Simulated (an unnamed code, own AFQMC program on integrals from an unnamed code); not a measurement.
# BGeH (singlet): AFQMC on the coupled-cluster ladder at distance Ge1–B2 = 1.963 Å, cc-pVDZ

Aim: compute BGeH (singlet) with auxiliary-field quantum Monte Carlo on the same integrals as coupled cluster, and set the energies side by side.

Method: cc-pVDZ, frozen cores; program: unnamed code, Gaussian basis, and an in-house AFQMC program on its integrals; all values are calculated.

Plan: PBE (unrestricted); r2SCAN (unrestricted); PBE0 (unrestricted); B3LYP (unrestricted); wB97M-V (unrestricted); B2PLYP (unrestricted); CCSD(T) on RHF; CCSDT(Q) on RHF; Phaseless AFQMC, CISD trial on RHF; Phaseless AFQMC, single-determinant trial on RHF; Free-projection AFQMC, CISD trial on RHF; Phaseless AFQMC, CISD trial on RHF; Phaseless AFQMC, first-order trial on RHF; UHF; CCSD(T) on UHF; CCSDT(Q) on UHF; Phaseless AFQMC, CISD trial on UHF; Phaseless AFQMC, single-determinant trial on UHF; Free-projection AFQMC, CISD trial on UHF; Phaseless AFQMC, CISD trial on UHF.

6 further runs of the same task are left out: 6 that didn't finish.

**1. The geometry**

The geometry derives from a PBE0/def2-TZVP stationary point (not a proven minimum). One bond is set to the value named and the two fragments are kept rigid. No spin-orbit coupling is included. The filled d shell of Ge may be among the frozen orbitals whatever the setting's name suggests; the logs give the count.

3 atoms, charge 0, spin multiplicity 1.

Atoms are counted from 1 here; the program's logs count them from 0.

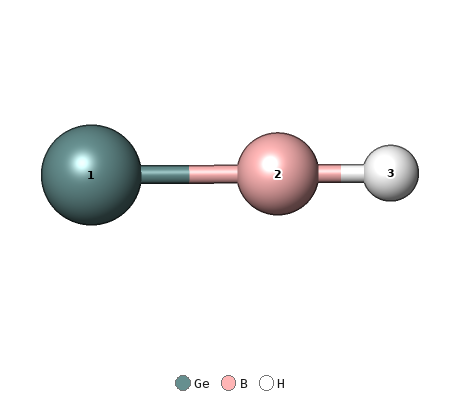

The geometry (germanium teal, boron pink, hydrogen white); atoms are numbered from 1 in the order of the file.

**2. PBE (unrestricted)**

Contents of in.yaml:

```yaml
crystal:
  periodic: [false, false, false]
  atoms:
    - {symbol: Ge, position_ang: [0.000000, 0.000000, 1.704490]}
    - {symbol: B, position_ang: [0.000000, 0.000000, -0.258320]}
    - {symbol: H, position_ang: [0.000000, 0.000000, -1.446169]}
basis:
  gaussian: {orbitals: cc-pVDZ}
magnetization: {spin_polarized: true, initial_magnetization: 0}
hamiltonian: {xc: {name: PBE}}
output: {orbitals: {seedname: orbitals}}
```

Run with:

```sh
$ dft run in.yaml --threads 1 --pin off --events-out ev --progress --plain --max-ram 1382MiB
```

The log of the run, shortened:

```text
Functional definition: PBE
  name "PBE"
  cite "Perdew, Burke & Ernzerhof, Phys. Rev. Lett. 77, 3865 (1996) doi:10.1103/PhysRevLett.77.3865"
  parent pbe
[...]
587 factors; their error is unknown
[...]
mean field -57196.91735679 eV, -2101.9479433989 hartree, gradient 1.1e-5 eV, S^2 1.003762; 11 other end points of the search recorded, 0 dependent functions left out
reference -57196.91738212 eV, -2101.9479443300 hartree; 19, 19 occupied and 27, 27 virtual orbitals, 587 factors
Total energy: -57196.91738212 eV, -2101.9479443300 hartree
```

It took 5.5 s on 1 thread of Intel Xeon Platinum 8488C (Sapphire Rapids), shared host.

From the report: ⟨S²⟩ of the determinant 1.004 (pure singlet: 0.00). The determinant is far from a pure spin state, so its energy mixes those of several spin states (harmless only where they are near-degenerate, as at dissociation).

**3. r2SCAN (unrestricted)**

Edit in.yaml of step 2 so:

```diff
@@ -9,3 +9,2 @@
 magnetization: {spin_polarized: true, initial_magnetization: 0}
-hamiltonian: {xc: {name: PBE}}
-output: {orbitals: {seedname: orbitals}}
+hamiltonian: {xc: {name: r2SCAN}}
```

The command is unchanged.

The log of the run, shortened:

```text
Functional definition: r2SCAN
  name "r2SCAN"
  cite "Furness, Kaplan, Ning, Perdew & Sun, J. Phys. Chem. Lett. 11, 8208 (2020) doi:10.1021/acs.jpclett.0c02405"
  cite "Furness, Kaplan, Ning, Perdew & Sun, J. Phys. Chem. Lett. 11, 9248 (2020) doi:10.1021/acs.jpclett.0c03077"
  parent r2scan
[...]
587 factors; their error is unknown
[...]
mean field -57205.90765859 eV, -2102.2783308964 hartree, gradient 7.8e-5 eV, S^2 1.008250; 9 other end points of the search recorded, 0 dependent functions left out
reference -57205.90766759 eV, -2102.2783312271 hartree; 19, 19 occupied and 27, 27 virtual orbitals, 587 factors
Total energy: -57205.90766759 eV, -2102.2783312271 hartree
```

Run time: 12 s. Hardware: 1 thread of Intel Xeon Platinum 8488C (Sapphire Rapids), shared host.

From the report: ⟨S²⟩ of the determinant 1.008 (pure singlet: 0.00). The determinant is far from a pure spin state, so its energy mixes those of several spin states (harmless only where they are near-degenerate, as at dissociation).

**4. PBE0 (unrestricted)**

Edit in.yaml of step 3 so:

```diff
@@ -9,2 +9,3 @@
 magnetization: {spin_polarized: true, initial_magnetization: 0}
-hamiltonian: {xc: {name: r2SCAN}}
+hamiltonian: {xc: {name: PBE0}}
+output: {orbitals: {seedname: orbitals}}
```

Same command.

The log of the run, shortened:

```text
Functional definition: PBE0
  name "PBE0"
  cite "Adamo & Barone, J. Chem. Phys. 110, 6158 (1999) doi:10.1063/1.478522"
  cite "Perdew, Burke & Ernzerhof, Phys. Rev. Lett. 77, 3865 (1996) doi:10.1103/PhysRevLett.77.3865"
  parent pbe
[...]
506 factors; integrals over basis functions are off by at most 9.9e-4 eV
[...]
mean field -57198.49790052 eV, -2102.0060273096 hartree, gradient 5.6e-5 eV, S^2 1.004775; 5 other end points of the search recorded, 0 dependent functions left out
reference -57198.49791957 eV, -2102.0060280100 hartree; 19, 19 occupied and 27, 27 virtual orbitals, 506 factors
Total energy: -57198.49791957 eV, -2102.0060280100 hartree
```

Wall time 6.5 s (1 thread of Intel Xeon Platinum 8488C (Sapphire Rapids), shared host).

From the report: ⟨S²⟩ of the determinant 1.005 (pure singlet: 0.00). The determinant is far from a pure spin state, so its energy mixes those of several spin states (harmless only where they are near-degenerate, as at dissociation).

**5. B3LYP (unrestricted)**

Edit in.yaml of step 4 so:

```diff
@@ -9,3 +9,2 @@
 magnetization: {spin_polarized: true, initial_magnetization: 0}
-hamiltonian: {xc: {name: PBE0}}
-output: {orbitals: {seedname: orbitals}}
+hamiltonian: {xc: {name: B3LYP}}
```

Same command.

The log of the run, shortened:

```text
Functional definition: B3LYP
  name "B3LYP"
  cite "Stephens, Devlin, Chabalowski & Frisch, J. Phys. Chem. 98, 11623 (1994) doi:10.1021/j100096a001"
  cite "Becke, Phys. Rev. A 38, 3098 (1988) doi:10.1103/PhysRevA.38.3098"
  cite "Lee, Yang & Parr, Phys. Rev. B 37, 785 (1988) doi:10.1103/PhysRevB.37.785"
  cite "Vosko, Wilk & Nusair, Can. J. Phys. 58, 1200 (1980) doi:10.1139/p80-159"
[...]
506 factors; integrals over basis functions are off by at most 9.9e-4 eV
[...]
mean field -57208.10764968 eV, -2102.3591790776 hartree, gradient 2.3e-5 eV, S^2 1.003213; 5 other end points of the search recorded, 0 dependent functions left out
reference -57208.10782707 eV, -2102.3591855967 hartree; 19, 19 occupied and 27, 27 virtual orbitals, 506 factors
Total energy: -57208.10782707 eV, -2102.3591855967 hartree
```

It took 4.2 s on 1 thread of Intel Xeon Platinum 8488C (Sapphire Rapids), shared host.

From the report: ⟨S²⟩ of the determinant 1.003 (pure singlet: 0.00). The determinant is far from a pure spin state, so its energy mixes those of several spin states (harmless only where they are near-degenerate, as at dissociation).

**6. wB97M-V (unrestricted)**

Edit in.yaml of step 5 so:

```diff
@@ -9,2 +9,3 @@
 magnetization: {spin_polarized: true, initial_magnetization: 0}
-hamiltonian: {xc: {name: B3LYP}}
+hamiltonian: {xc: {name: wB97M-V}}
+output: {orbitals: {seedname: orbitals}}
```

Launched as before.

The log of the run, shortened:

```text
Functional definition: wB97M-V
  name "wB97M-V"
  cite "Mardirossian & Head-Gordon, J. Chem. Phys. 144, 214110 (2016) doi:10.1063/1.4952647"
  cite "Becke, J. Chem. Phys. 107, 8554 (1997) doi:10.1063/1.475007"
  cite "Vydrov & Van Voorhis, J. Chem. Phys. 133, 244103 (2010) doi:10.1063/1.3521275"
  # Of w^i u^j: cxij and so on, Table III.
[...]
  gx(w, u) = 1 - cx + cx01*u + cx10*w
[...]
506 factors; integrals over basis functions are off by at most 9.9e-4 eV
148 factors; integrals over basis functions are off by at most 8.0e-6 eV
[...]
mean field -57203.05606952 eV, -2102.1735369309 hartree, gradient 1.5e-5 eV, S^2 1.002313; 6 other end points of the search recorded, 0 dependent functions left out
reference -57203.05609917 eV, -2102.1735380205 hartree; 19, 19 occupied and 27, 27 virtual orbitals, 506 factors
Total energy: -57203.05609917 eV, -2102.1735380205 hartree
```

Wall time 12 s (1 thread of Intel Xeon Platinum 8488C (Sapphire Rapids), shared host).

From the report: ⟨S²⟩ of the determinant 1.002 (pure singlet: 0.00). The determinant is far from a pure spin state, so its energy mixes those of several spin states (harmless only where they are near-degenerate, as at dissociation).

**7. B2PLYP (unrestricted)**

Edit in.yaml of step 6 so:

```diff
@@ -9,3 +9,3 @@
 magnetization: {spin_polarized: true, initial_magnetization: 0}
-hamiltonian: {xc: {name: wB97M-V}}
-output: {orbitals: {seedname: orbitals}}
+hamiltonian: {xc: {name: B2PLYP}}
+correlation: {electrons: outside_noble_gas}
```

Launched as before.

The log of the run, shortened:

```text
Functional definition: B2PLYP
  name "B2PLYP"
  cite "Grimme, J. Chem. Phys. 124, 034108 (2006) doi:10.1063/1.2148954"
  cite "Becke, Phys. Rev. A 38, 3098 (1988) doi:10.1103/PhysRevA.38.3098"
  cite "Lee, Yang & Parr, Phys. Rev. B 37, 785 (1988) doi:10.1103/PhysRevB.37.785"
[...]
506 factors; integrals over basis functions are off by at most 9.9e-4 eV
[...]
mean field -57193.23621580 eV, -2101.8126639629 hartree, gradient 2.0e-6 eV, S^2 1.005433; 6 other end points of the search recorded, 0 dependent functions left out
15 core orbitals not correlated: weight in the atoms' cores, before any rotation towards them, 0.999 or more for the frozen orbitals, at most 0.000 for the correlated occupied ones
reference -57193.23632999 eV, -2101.8126681592 hartree; 4, 4 occupied and 27, 27 virtual orbitals, 506 factors
second order -4.45219222 eV of doubles, -0.00000000 eV of singles
Total energy: -57194.43842189 eV, -2101.8568442217 hartree
```

Wall time 4.1 s (1 thread of Intel Xeon Platinum 8488C (Sapphire Rapids), shared host).

From the report: ⟨S²⟩ of the determinant 1.005 (pure singlet: 0.00). The determinant is far from a pure spin state, so its energy mixes those of several spin states (harmless only where they are near-degenerate, as at dissociation).

**8. CCSD(T) on RHF**

Edit in.yaml of step 7 so:

```diff
@@ -8,4 +8,3 @@
   gaussian: {orbitals: cc-pVDZ}
-magnetization: {spin_polarized: true, initial_magnetization: 0}
-hamiltonian: {xc: {name: B2PLYP}}
-correlation: {electrons: outside_noble_gas}
+magnetization: {spin_polarized: false}
+correlation: {method: ccsd_t, electrons: outside_noble_gas, hamiltonian_folder: ham}
```

Same command.

The log of the run, shortened:

```text
Functional definition: HF
  name "HF"
  cite "Fock, Z. Phys. 61, 126 (1930) doi:10.1007/BF01340294"
  parent pbe
[...]
506 factors; integrals over basis functions are off by at most 9.9e-4 eV
[...]
mean field -57156.80002511 eV, -2100.4736586523 hartree, gradient 7.4e-6 eV, S^2 0.000000; 3 other end points of the search recorded, 0 dependent functions left out; unrestricted orbitals would lower it
[...]
reference -57156.80002511 eV, -2100.4736586523 hartree; 4, 4 occupied and 27, 27 virtual orbitals, 506 factors
second order -3.74199996 eV of doubles, -0.00000000 eV of singles
cycle   1  -4.35129516 eV  change   -6.1e-1 eV  update   8.1e-2
[...]
cycle  14  -4.68898232 eV  change    2.4e-6 eV  update   1.4e-6
perturbative correction -0.19458670 eV, -0.0071509292 hartree
Total energy: -57161.68359413 eV, -2100.6531265035 hartree
```

It took 1 s on 1 thread of Intel Xeon Platinum 8488C (Sapphire Rapids), shared host.

From the report: correlation -4.8836 eV; T1 0.018; largest double amplitude 0.17.

This run also writes the integrals to the folder ham.

**9. CCSDT(Q) on RHF**

Edit in.yaml of step 8 so:

```diff
@@ -9,2 +9,2 @@
 magnetization: {spin_polarized: false}
-correlation: {method: ccsd_t, electrons: outside_noble_gas, hamiltonian_folder: ham}
+correlation: {method: ccsdt_q, electrons: outside_noble_gas}
```

Same command.

The log of the run, shortened:

```text
Functional definition: HF
  name "HF"
  cite "Fock, Z. Phys. 61, 126 (1930) doi:10.1007/BF01340294"
  parent pbe
[...]
852 factors; integrals over basis functions are off by at most 1.4e-7 eV
[...]
mean field -57156.80005678 eV, -2100.4736598159 hartree, gradient 7.6e-6 eV, S^2 0.000000; 3 other end points of the search recorded, 0 dependent functions left out; unrestricted orbitals would lower it
[...]
reference -57156.80005678 eV, -2100.4736598159 hartree; 4, 4 occupied and 27, 27 virtual orbitals, 852 factors
second order -3.74201857 eV of doubles, -0.00000000 eV of singles
cycle   1  -4.35129756 eV  change   -6.1e-1 eV  update   9.1e-2
[...]
cycle  22  -4.98239683 eV  change   -5.6e-7 eV  update   8.3e-7
perturbative correction -0.06446272 eV, -0.0023689613 hartree
WARN: these amplitudes may be one of several solutions (largest doubles amplitude 0.65, level shift 0.00 eV)
Total energy: -57161.84691633 eV, -2100.6591284837 hartree
```

Wall time 3.4 s (1 thread of Intel Xeon Platinum 8488C (Sapphire Rapids), shared host).

From the report: correlation -5.0469 eV; T1 0.017; largest double amplitude 0.65. The report flags that the cluster equations may have other roots.

**10. Phaseless AFQMC, CISD trial on RHF**

It reads the integrals that the CCSD(T) run on this determinant wrote.

Run with:

```sh
$ afqmc ham --method phaseless --trial cisd --walkers 110 --populations 1 --least-time 40 --time-step 0.005 --steps-per-block 50 --equilibration-blocks 28 --max-blocks 300 --target-error 0.00034 --factor-cut 1e-05 --seed 7897 --release-times 0.24,0.51,0.99,1.62,2.4 --release-step 0.03 --release-every 4 --taylor-order 6
```

The log of the run:

```text
orbitals 31  electrons 4 4  factors 236 of 506
reference energy -2100.47365865 Eh
CCSD correlation -0.17231671 Eh in 13 cycles, weight of the determinant in the CISD state 0.8519
energy of the start -2100.645975 Eh
 block  time / (1/Eh)  mean weight  energy / Eh
     1     0.250  1.0000  -2100.643980
     2     0.500  1.0003  -2100.644197
     3     0.750  0.9998  -2100.645837
     4     1.000  0.9996  -2100.646798
     5     1.250  0.9991  -2100.648726
     6     1.500  0.9999  -2100.648773
     7     1.750  0.9995  -2100.648943
     8     2.000  1.0004  -2100.652939
     9     2.250  0.9993  -2100.656006
    10     2.500  1.0000  -2100.655482
    17     4.250  0.9997  -2100.651708
    25     6.250  1.0003  -2100.651371
    33     8.250  1.0006  -2100.649402
    41    10.250  1.0013  -2100.657275
    49    12.250  0.9991  -2100.653100
    57    14.250  0.9998  -2100.646891
    65    16.250  1.0004  -2100.650866
    73    18.250  1.0003  -2100.657596
    81    20.250  1.0008  -2100.653216
    89    22.250  1.0002  -2100.655042
    97    24.250  1.0003  -2100.657449
   105    26.250  1.0000  -2100.654294
   113    28.250  0.9997  -2100.653455
   121    30.250  0.9980  -2100.651354
   129    32.250  1.0001  -2100.654179
   137    34.250  1.0002  -2100.659102
   145    36.250  0.9996  -2100.657865
   153    38.250  0.9995  -2100.654103
   161    40.250  0.9994  -2100.657132
   169    42.250  0.9988  -2100.657957
   177    44.250  0.9987  -2100.653871
   185    46.250  1.0005  -2100.651658
   193    48.250  1.0000  -2100.658301
   201    50.250  0.9999  -2100.653566
   209    52.250  0.9989  -2100.660901
   217    54.250  1.0006  -2100.652001
   225    56.250  1.0004  -2100.649853
   233    58.250  1.0008  -2100.660991
   241    60.250  0.9997  -2100.654452
   249    62.250  0.9987  -2100.648490
   257    64.250  0.9994  -2100.658082
   265    66.250  0.9990  -2100.656196
   273    68.250  1.0015  -2100.656846
   281    70.250  1.0004  -2100.662725
   289    72.250  0.9996  -2100.657910
   297    74.250  1.0006  -2100.652558
   305    76.250  1.0003  -2100.654381
   313    78.250  0.9990  -2100.650998
   321    80.250  0.9999  -2100.648411
blocks merged  error / Eh  count
     1  0.000216  300
     2  0.000266  150
     4  0.000334  75
     8  0.000400  37
    16  0.000427  18
    32  0.000545  9
released: time / (1/Eh)  energy / Eh  error  mean overlap
  0.24  -2100.655543  0.000461  1.0003
  0.51  -2100.655847  0.000469  0.9986
  0.99  -2100.655951  0.000407  1.0009
  1.62  -2100.655269  0.000542  1.0272
  2.40  -2100.655673  0.000534  1.0441
energy -2100.654922 +/- 0.000427 Eh
```

Energy -57161.7325 ± 0.0116 eV. Caveats: constraint bias not in the error. The error still grows with block length (0.0109 to 0.0148 eV), so the bar may be too small.

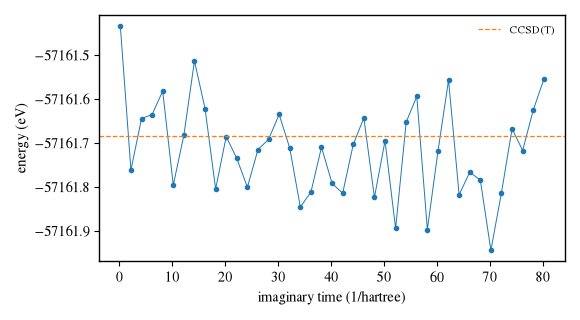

Block energies along the walk.

[end of part 1 of 3]
